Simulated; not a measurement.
# KTaO₃: ε₂ with and without spin–orbit coupling

KTaO₃, cubic, space group Pm3̄m (No. 221); a = 3.988 Å. Both runs use PBE on 6 × 6 × 6 k-points, for independent particles; one adds spin–orbit coupling. The plot shows ε₂.

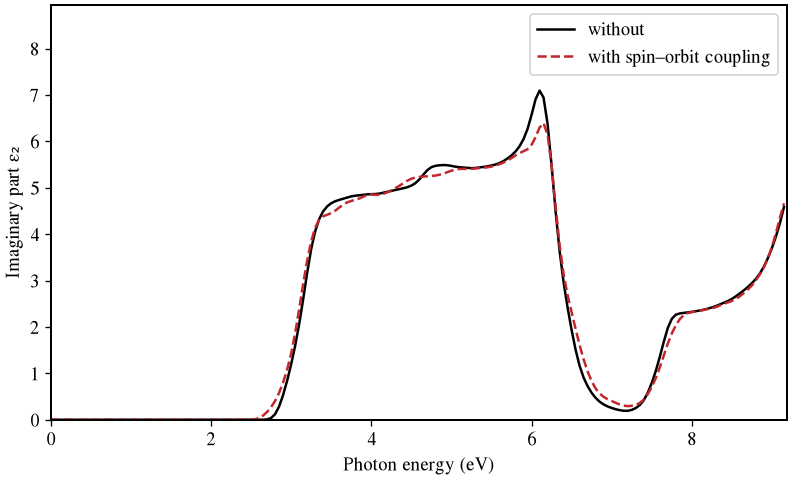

```
                     run  smallest vertical gap (eV)    ε∞  one peak of ε₂ (eV)
                 without                        2.83  5.46                  6.1
with spin–orbit coupling                        2.63  5.47                  6.1
```

The coupling changes the smallest vertical gap by −0.20 eV. In the range drawn the two curves lie at most 11 % of the tallest peak apart. Small bumps can be left over from the k-mesh. The attraction between electron and hole is left out; it would move strength to lower energies. Local fields are left out. The smallest gap of all, 2.22 eV on the mesh, is indirect; the weak absorption that sets in there needs phonons and is missing here. PBE as a rule gives too small a gap.

Values given without a source come from calculations.

Wall times of the underlying runs (SCF and optical response, KTaO3, 5 atoms, k-mesh 6×6×6, cutoff 420 eV, dense mesh 6×6×6), all on 2 threads of Arm Neoverse V2, shared host:

| level | wall time |
| --- | --- |
| PBE | 26 s |
| PBE, spin-orbit | 2.2 min |
